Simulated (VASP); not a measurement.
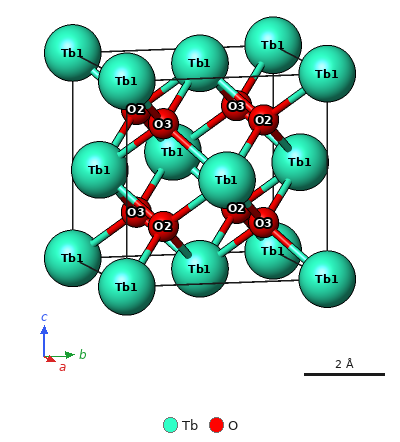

*The starting structure (ball-and-stick view of the cell 4 times as large as that of the calculation, set on its symmetry axes, seen slightly off an axis; atoms are numbered from 1 in the order of the input). An atom can appear more than once, as a periodic image.*

# Run report: TbO$_{2}$, geometry relaxation (part 1 of 3)

TbO$_{2}$ (Fm-3m, 3 atoms in the cell), computed with Kohn-Sham DFT of a periodic cell, LDA, VASP PAW PBE potentials, recommended, spin-polarised (VASP 6.6.1).

The structure derives from an entry of the Crystallography Open Database.

### INCAR
```
ALGO = Normal
EDIFF = 1E-6
EDIFFG = -0.01
ENCUT = 600
GGA = CA
IBRION = 2
ISIF = 3
ISMEAR = 0
ISPIN = 2
LASPH = T
LCHARG = F
LMAXMIX = 6
LORBIT = 11
LREAL = F
LWAVE = F
MAGMOM = 6 0 0
NELM = 150
NSW = 40
PREC = Accurate
SIGMA = 0.02
```

### KPOINTS
```
k-points
0
Gamma
  8 8 8
```

### POSCAR
```
TbO2
1.0
    0.0000000000      2.6100000000      2.6100000000
    2.6100000000      0.0000000000      2.6100000000
    2.6100000000      2.6100000000      0.0000000000
Tb O
1 2
Direct
    0.0000000000      0.0000000000      0.0000000000
    0.7500000000      0.7500000000      0.7500000000
    0.2500000000      0.2500000000      0.2500000000
```

Hardware: 1 thread of Intel Xeon (Granite Rapids), 128 GiB of memory available, shared host.

Command:
```bash
cat potpaw_PBE.64/Tb/POTCAR potpaw_PBE.64/O/POTCAR > POTCAR
mpirun -np 1 vasp_std > vasp.out
```

### OSZICAR
```
N       E                     dE             d eps       ncg     rms          rms(c)
DAV:   1     0.223890843381E+03    0.22389E+03   -0.14123E+04  3552   0.788E+03
DAV:   2    -0.197540236779E+01   -0.22587E+03   -0.18114E+03  3554   0.633E+02
DAV:   3    -0.348665030634E+02   -0.32891E+02   -0.32076E+02  3830   0.184E+02
DAV:   4    -0.374858008318E+02   -0.26193E+01   -0.26118E+01  4856   0.352E+01
DAV:   5    -0.378021622120E+02   -0.31636E+00   -0.31619E+00  4628   0.117E+01    0.584E+01
DAV:   6    -0.615057397087E+02   -0.23704E+02   -0.23984E+02  3488   0.300E+02    0.502E+02
DAV:   7    -0.466535531460E+02    0.14852E+02   -0.93078E+00  4348   0.544E+01    0.398E+02
DAV:   8    -0.308088498674E+02    0.15845E+02   -0.13985E+01  4040   0.116E+02    0.207E+02
DAV:   9    -0.421095276828E+02   -0.11301E+02   -0.53611E+01  3370   0.515E+02    0.157E+02
DAV:  10    -0.358089498812E+02    0.63006E+01   -0.15138E+01  4030   0.101E+02    0.125E+02
DAV:  11    -0.330341984841E+02    0.27748E+01   -0.46496E+01  3372   0.250E+02    0.235E+02
DAV:  12    -0.320795685483E+02    0.95463E+00   -0.22890E+01  3750   0.178E+02    0.106E+02
DAV:  13    -0.316690084542E+02    0.41056E+00   -0.25401E+00  4640   0.426E+01    0.131E+02
DAV:  14    -0.344958626047E+02   -0.28269E+01   -0.31741E+00  3682   0.154E+02    0.114E+02
DAV:  15    -0.380176304921E+02   -0.35218E+01   -0.36396E+00  3868   0.954E+01    0.649E+01
DAV:  16    -0.342895934133E+02    0.37280E+01   -0.33048E+00  3478   0.732E+01    0.985E+01
DAV:  17    -0.351462228801E+02   -0.85663E+00   -0.33200E-01  4264   0.314E+01    0.658E+01
DAV:  18    -0.348292236230E+02    0.31700E+00   -0.11481E-01  4416   0.555E+00    0.343E+01
DAV:  19    -0.338634629566E+02    0.96576E+00   -0.22455E-01  3332   0.272E+01    0.363E+01
DAV:  20    -0.333018622032E+02    0.56160E+00   -0.14772E-01  4352   0.210E+01    0.314E+01
DAV:  21    -0.331038613139E+02    0.19800E+00   -0.53081E-02  4852   0.873E+00    0.293E+01
DAV:  22    -0.331137989505E+02   -0.99376E-02   -0.16245E-02  4236   0.742E-01    0.307E+01
DAV:  23    -0.334943131595E+02   -0.38051E+00   -0.43244E-02  3254   0.179E+01    0.321E+01
DAV:  24    -0.312012999294E+02    0.22930E+01   -0.21912E+00  3038   0.115E+02    0.121E+01
DAV:  25    -0.311300321485E+02    0.71268E-01   -0.43284E-01  4602   0.102E+01    0.228E+01
DAV:  26    -0.309613314318E+02    0.16870E+00   -0.62126E-02  3730   0.197E+01    0.220E+01
DAV:  27    -0.309867402910E+02   -0.25409E-01   -0.45650E-02  4872   0.255E+00    0.216E+01
DAV:  28    -0.309969848404E+02   -0.10245E-01   -0.19678E-03  4954   0.143E+00    0.218E+01
DAV:  29    -0.307216344128E+02    0.27535E+00   -0.41061E-01  3032   0.539E+01    0.321E+01
DAV:  30    -0.307277175411E+02   -0.60831E-02   -0.68980E-02  3514   0.156E+00    0.380E+01
DAV:  31    -0.307325437942E+02   -0.48263E-02   -0.60360E-03  4248   0.367E+00    0.372E+01
DAV:  32    -0.307352473631E+02   -0.27036E-02   -0.93542E-04  4796   0.108E+00    0.369E+01
DAV:  33    -0.307296038365E+02    0.56435E-02   -0.61941E-03  3426   0.544E+00    0.393E+01
DAV:  34    -0.307314417961E+02   -0.18380E-02   -0.16565E-03  4382   0.363E-01    0.403E+01
DAV:  35    -0.307313640938E+02    0.77702E-04   -0.13869E-04  4714   0.128E-01    0.405E+01
DAV:  36    -0.307314596344E+02   -0.95541E-04   -0.96732E-05  3596   0.268E-01    0.405E+01
DAV:  37    -0.307518113031E+02   -0.20352E-01   -0.25402E-02  4212   0.114E+01    0.348E+01
DAV:  38    -0.307598994205E+02   -0.80881E-02   -0.22709E-02  4642   0.579E+00    0.288E+01
DAV:  39    -0.307564404129E+02    0.34590E-02   -0.10227E-02  4112   0.102E+00    0.264E+01
DAV:  40    -0.307396581240E+02    0.16782E-01   -0.13125E-02  3286   0.765E+00    0.253E+01
DAV:  41    -0.307406789763E+02   -0.10209E-02   -0.17027E-03  4740   0.674E-01    0.257E+01
DAV:  42    -0.307403203614E+02    0.35861E-03   -0.25133E-04  4556   0.722E-01    0.271E+01
DAV:  43    -0.307431286670E+02   -0.28083E-02   -0.86799E-03  3644   0.472E+00    0.264E+01
DAV:  44    -0.307588152703E+02   -0.15687E-01   -0.19103E-02  4226   0.701E+00    0.294E+01
DAV:  45    -0.307569741980E+02    0.18411E-02   -0.39620E-03  4444   0.317E+00    0.294E+01
DAV:  46    -0.307547935692E+02    0.21806E-02   -0.42779E-03  3302   0.469E+00    0.288E+01
DAV:  47    -0.307550824438E+02   -0.28887E-03   -0.13984E-03  4874   0.726E-01    0.282E+01
DAV:  48    -0.307585809648E+02   -0.34985E-02   -0.11038E-03  4022   0.563E-01    0.307E+01
DAV:  49    -0.307619598851E+02   -0.33789E-02   -0.57266E-04  4194   0.259E-01    0.327E+01
DAV:  50    -0.307609977073E+02    0.96218E-03   -0.82927E-05  4152   0.267E-01    0.317E+01
DAV:  51    -0.308282437760E+02   -0.67246E-01   -0.88486E-02  3496   0.177E+01    0.388E+01
DAV:  52    -0.307927683429E+02    0.35475E-01   -0.20703E-02  3818   0.773E+00    0.375E+01
DAV:  53    -0.308048271529E+02   -0.12059E-01   -0.48282E-03  4572   0.309E+00    0.373E+01
DAV:  54    -0.308019372366E+02    0.28899E-02   -0.10939E-03  4992   0.731E-01    0.376E+01
DAV:  55    -0.307883588768E+02    0.13578E-01   -0.21446E-03  4200   0.131E+00    0.381E+01
DAV:  56    -0.308384937428E+02   -0.50135E-01   -0.55905E-02  3240   0.124E+01    0.361E+01
DAV:  57    -0.307358716751E+02    0.10262E+00   -0.17821E-01  3852   0.228E+01    0.251E+01
DAV:  58    -0.307340983679E+02    0.17733E-02   -0.53406E-02  3734   0.164E+00    0.173E+01
DAV:  59    -0.307413272236E+02   -0.72289E-02   -0.30353E-02  3456   0.116E+01    0.154E+01
DAV:  60    -0.307355598090E+02    0.57674E-02   -0.43458E-03  4662   0.361E+00    0.112E+01
DAV:  61    -0.307344094836E+02    0.11503E-02   -0.12944E-03  4940   0.121E+00    0.914E+00
DAV:  62    -0.307324863856E+02    0.19231E-02   -0.30253E-03  3812   0.325E+00    0.672E+00
DAV:  63    -0.307326608631E+02   -0.17448E-03   -0.19787E-03  4866   0.175E+00    0.486E+00
DAV:  64    -0.307329772526E+02   -0.31639E-03   -0.88193E-04  4426   0.316E-01    0.328E+00
DAV:  65    -0.307328249060E+02    0.15235E-03   -0.18761E-04  4572   0.728E-01    0.185E+00
DAV:  66    -0.307326626162E+02    0.16229E-03   -0.22999E-04  3336   0.103E+00    0.115E+00
DAV:  67    -0.307326616273E+02    0.98886E-06   -0.73067E-05  4852   0.243E-01    0.895E-01
DAV:  68    -0.307326649957E+02   -0.33684E-05   -0.37062E-05  3254   0.435E-01    0.426E-01
DAV:  69    -0.307326678206E+02   -0.28249E-05   -0.21716E-05  4036   0.392E-02    0.259E-01
DAV:  70    -0.307326646043E+02    0.32164E-05   -0.97853E-06  2842   0.204E-01    0.240E-01
DAV:  71    -0.307326634435E+02    0.11608E-05   -0.12712E-06  1594   0.407E-02    0.226E-01
DAV:  72    -0.307326629786E+02    0.46485E-06   -0.10029E-06  1614   0.215E-02
   1 F= -.30732663E+02 E0= -.30732663E+02  d E =-.307327E+02  mag=     6.9998
       N       E                     dE             d eps       ncg     rms          rms(c)
DAV:   1    -0.307454835416E+02   -0.12820E-01   -0.72237E-02  3804   0.116E+01    0.896E+00
DAV:   2    -0.308793431999E+02   -0.13386E+00   -0.53424E-01  3020   0.524E+01    0.198E+01
DAV:   3    -0.307310299343E+02    0.14831E+00   -0.34880E-01  3136   0.505E+01    0.159E+00
DAV:   4    -0.307330890762E+02   -0.20591E-02   -0.16138E-02  4080   0.624E+00    0.317E+00
DAV:   5    -0.307333912425E+02   -0.30217E-03   -0.23752E-03  3834   0.371E-01    0.253E+00
DAV:   6    -0.307327213480E+02    0.66989E-03   -0.95825E-04  3676   0.196E+00    0.110E+00
DAV:   7    -0.307326467096E+02    0.74638E-04   -0.71526E-04  4496   0.123E+00    0.315E-01
DAV:   8    -0.307326441071E+02    0.26025E-05   -0.30645E-04  4650   0.865E-01    0.750E-01
DAV:   9    -0.307326557072E+02   -0.11600E-04   -0.52493E-05  4434   0.534E-02    0.461E-01
DAV:  10    -0.307326627816E+02   -0.70744E-05   -0.95579E-06  4116   0.366E-02    0.276E-01
DAV:  11    -0.307326461322E+02    0.16649E-04   -0.17835E-05  3746   0.210E-01    0.234E-01
DAV:  12    -0.307326451818E+02    0.95037E-06   -0.13804E-05  3762   0.712E-02    0.161E-01
DAV:  13    -0.307326440495E+02    0.11324E-05   -0.25960E-06  1684   0.852E-02    0.106E-01
DAV:  14    -0.307326440533E+02   -0.38071E-08   -0.79078E-07  1632   0.188E-02
   2 F= -.30732644E+02 E0= -.30732644E+02  d E =0.189254E-04  mag=     7.0000
       N       E                     dE             d eps       ncg     rms          rms(c)
DAV:   1    -0.307363617555E+02   -0.37177E-02   -0.21176E-02  3818   0.634E+00    0.485E+00
DAV:   2    -0.307776057847E+02   -0.41244E-01   -0.16071E-01  3020   0.265E+01    0.111E+01
DAV:   3    -0.307442323904E+02    0.33373E-01   -0.21948E-01  3032   0.302E+01    0.361E+00
DAV:   4    -0.307333512875E+02    0.10881E-01   -0.16213E-02  3394   0.100E+01    0.565E-01
DAV:   5    -0.307326745549E+02    0.67673E-03   -0.30612E-03  3970   0.301E+00    0.128E+00
DAV:   6    -0.307327484950E+02   -0.73940E-04   -0.39502E-04  3994   0.236E-01    0.115E+00
DAV:   7    -0.307327149201E+02    0.33575E-04   -0.67966E-05  4808   0.315E-01    0.739E-01
DAV:   8    -0.307327059967E+02    0.89234E-05   -0.86183E-05  4230   0.306E-01    0.396E-01
DAV:   9    -0.307327071165E+02   -0.11199E-05   -0.34055E-05  4582   0.221E-01    0.344E-01
DAV:  10    -0.307327057632E+02    0.13533E-05   -0.76031E-06  3096   0.114E-01    0.285E-01
DAV:  11    -0.307327081385E+02   -0.23753E-05   -0.87026E-06  3752   0.389E-02    0.102E-01
DAV:  12    -0.307327086277E+02   -0.48923E-06   -0.26017E-06  2144   0.646E-02
   3 F= -.30732709E+02 E0= -.30732709E+02  d E =-.456491E-04  mag=     7.0003
       N       E                     dE             d eps       ncg     rms          rms(c)
DAV:   1    -0.307336840977E+02   -0.97596E-03   -0.54669E-03  3854   0.315E+00    0.251E+00
DAV:   2    -0.307434876690E+02   -0.98036E-02   -0.40265E-02  3060   0.140E+01    0.555E+00
DAV:   3    -0.307331641667E+02    0.10324E-01   -0.37035E-02  3060   0.148E+01    0.112E+00
DAV:   4    -0.307326887544E+02    0.47541E-03   -0.22091E-03  3520   0.327E+00    0.501E-01
DAV:   5    -0.307326979709E+02   -0.92164E-05   -0.17837E-04  4114   0.139E-01    0.391E-01
DAV:   6    -0.307326958454E+02    0.21255E-05   -0.15389E-05  4102   0.903E-02    0.437E-01
DAV:   7    -0.307326982899E+02   -0.24445E-05   -0.15956E-06  1610   0.586E-02    0.378E-01
DAV:   8    -0.307326914561E+02    0.68338E-05   -0.11402E-05  2730   0.225E-01    0.242E-01
DAV:   9    -0.307326916755E+02   -0.21941E-06   -0.50706E-06  3256   0.617E-02
   4 F= -.30732692E+02 E0= -.30732692E+02  d E =-.286968E-04  mag=     7.0000
       N       E                     dE             d eps       ncg     rms          rms(c)
DAV:   1    -0.307329434566E+02   -0.25200E-03   -0.13809E-03  3938   0.153E+00    0.139E+00
DAV:   2    -0.307353909961E+02   -0.24475E-02   -0.10148E-02  3028   0.684E+00    0.279E+00
DAV:   3    -0.307331413379E+02    0.22497E-02   -0.12384E-02  3044   0.776E+00    0.919E-01
DAV:   4    -0.307327008699E+02    0.44047E-03   -0.10841E-03  3370   0.246E+00    0.740E-02
DAV:   5    -0.307327037067E+02   -0.28368E-05   -0.53940E-05  4082   0.170E-01    0.271E-01
DAV:   6    -0.307327049264E+02   -0.12197E-05   -0.58335E-06  2914   0.304E-02    0.289E-01
DAV:   7    -0.307327048248E+02    0.10157E-06   -0.88712E-07  1626   0.161E-02
   5 F= -.30732705E+02 E0= -.30732705E+02  d E =-.418462E-04  mag=     7.0000
       N       E                     dE             d eps       ncg     rms          rms(c)
DAV:   1    -0.307327682856E+02   -0.63359E-04   -0.38346E-04  3998   0.795E-01    0.845E-01
DAV:   2    -0.307334917527E+02   -0.72347E-03   -0.29733E-03  3022   0.377E+00    0.151E+00
DAV:   3    -0.307328532443E+02    0.63851E-03   -0.38288E-03  3028   0.452E+00    0.623E-01
DAV:   4    -0.307326975934E+02    0.15565E-03   -0.40239E-04  3286   0.146E+00    0.302E-02
DAV:   5    -0.307326986611E+02   -0.10677E-05   -0.15223E-05  3378   0.282E-02    0.572E-02
DAV:   6    -0.307326986687E+02   -0.76516E-08   -0.63382E-07  1486   0.251E-02
   6 F= -.30732699E+02 E0= -.30732699E+02  d E =-.356901E-04  mag=     7.0000
       N       E                     dE             d eps       ncg     rms          rms(c)
DAV:   1    -0.307327203634E+02   -0.21702E-04   -0.10052E-04  3836   0.439E-01    0.379E-01
DAV:   2    -0.307329203503E+02   -0.19999E-03   -0.82110E-04  3036   0.197E+00    0.779E-01
DAV:   3    -0.307327281437E+02    0.19221E-03   -0.92749E-04  3034   0.217E+00    0.245E-01
DAV:   4    -0.307327014795E+02    0.26664E-04   -0.68278E-05  3262   0.604E-01    0.130E-02
DAV:   5    -0.307327015909E+02   -0.11135E-06   -0.28012E-06  2278   0.380E-02
   7 F= -.30732702E+02 E0= -.30732702E+02  d E =-.386122E-04  mag=     7.0000
```

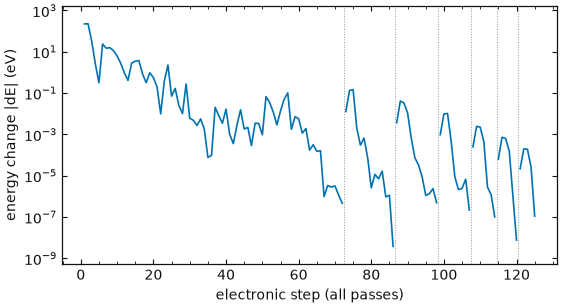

*Convergence of the self-consistent field: energy change |dE| against the electronic step. Each stretch between dotted lines is the SCF of one geometry step of a relaxation.*

The 7 ionic steps take 5 to 72 electronic steps each. The density is held fixed in the first few steps, and dE rises again when its update begins.

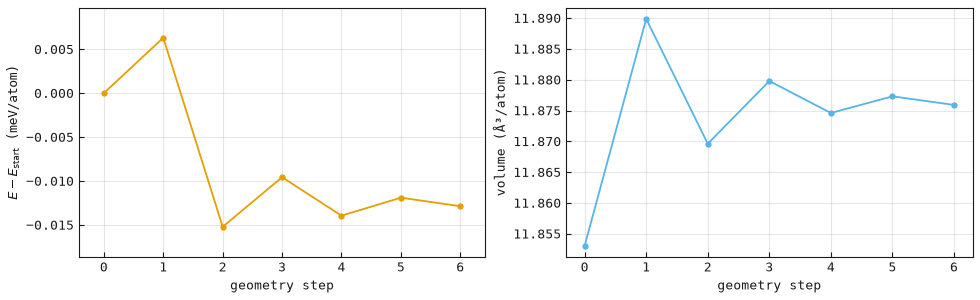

*Progress of the relaxation, step by step (steps are counted from 0).*

The atoms keep their places relative to the cell (all moves are under 0.005 Å). Over 6 geometry steps the energy falls by next to nothing (0.0 meV per atom). All forces vanish by symmetry, so only the cell relaxes.

### Parts of OUTCAR
```
EDIFF = 1E-6
   EDIFFG = -0.01
   ENCUT = 600
   GGA = CA
   IBRION = 2
   ISIF = 3
   ISMEAR = 0
   ISPIN = 2
   LASPH = T
   LORBIT = 11
   LREAL = F
   NELM = 150
   NSW = 40
   PREC = Accurate

 ion  position               nearest neighbor table
   1  0.000  0.000  0.000-   2 2.26   3 2.26   2 2.26   2 2.26   2 2.26   3 2.26   3 2.26   3 2.26

   2  0.750  0.750  0.750-   1 2.26   1 2.26   1 2.26   1 2.26
   3  0.250  0.250  0.250-   1 2.26   1 2.26   1 2.26   1 2.26

  LATTYP: Found a face centered cubic cell.
 ALAT       =     5.2200000000

  Lattice vectors:

 A1 = (   0.0000000000,   2.6100000000,   2.6100000000)
 A2 = (   2.6100000000,   0.0000000000,   2.6100000000)
 A3 = (   2.6100000000,   2.6100000000,   0.0000000000)

Analysis of symmetry for initial positions (statically):
=====================================================================
 Subroutine PRICEL returns:
 Original cell was already a primitive cell.

 Routine SETGRP: Setting up the symmetry group for a
 face centered cubic supercell.

 Subroutine GETGRP returns: Found 48 space group operations
 (whereof 48 operations were pure point group operations)
 out of a pool of 48 trial point group operations.

The static configuration has the point symmetry O_h .

Analysis of symmetry for dynamics (positions and initial velocities):
=====================================================================
 Subroutine PRICEL returns:
 Original cell was already a primitive cell.

 Routine SETGRP: Setting up the symmetry group for a
 face centered cubic supercell.

 Subroutine GETGRP returns: Found 48 space group operations
 (whereof 48 operations were pure point group operations)
 out of a pool of 48 trial point group operations.

The dynamic configuration has the point symmetry O_h .

Analysis of structural, dynamic, and magnetic symmetry:
=====================================================================
 Subroutine PRICEL returns:
 Original cell was already a primitive cell.

 Routine SETGRP: Setting up the symmetry group for a
 face centered cubic supercell.

 Subroutine GETGRP returns: Found 48 space group operations
 (whereof 48 operations were pure point group operations)
 out of a pool of 48 trial point group operations.

The overall configuration has the point symmetry O_h .

 Subroutine INISYM returns: Found 48 space group operations
 (whereof 48 operations are pure point group operations),
 and found     1 'primitive' translations

----------------------------------------------------------------------------------------

                                     Primitive cell

  volume of cell :      35.5592

  direct lattice vectors                    reciprocal lattice vectors
     0.000000000  2.610000000  2.610000000    -0.191570881  0.191570881  0.191570881
     2.610000000  0.000000000  2.610000000     0.191570881 -0.191570881  0.191570881
     2.610000000  2.610000000  0.000000000     0.191570881  0.191570881 -0.191570881

  length of vectors
     3.691097398  3.691097398  3.691097398     0.331810500  0.331810500  0.331810500

  position of ions in fractional coordinates (direct lattice)
     0.000000000  0.000000000  0.000000000
     0.750000000  0.750000000  0.750000000
     0.250000000  0.250000000  0.250000000

  ion indices of the primitive-cell ions
   primitive index   ion index
                 1           1
                 2           2
                 3           3

----------------------------------------------------------------------------------------

 KPOINTS: k-points
```
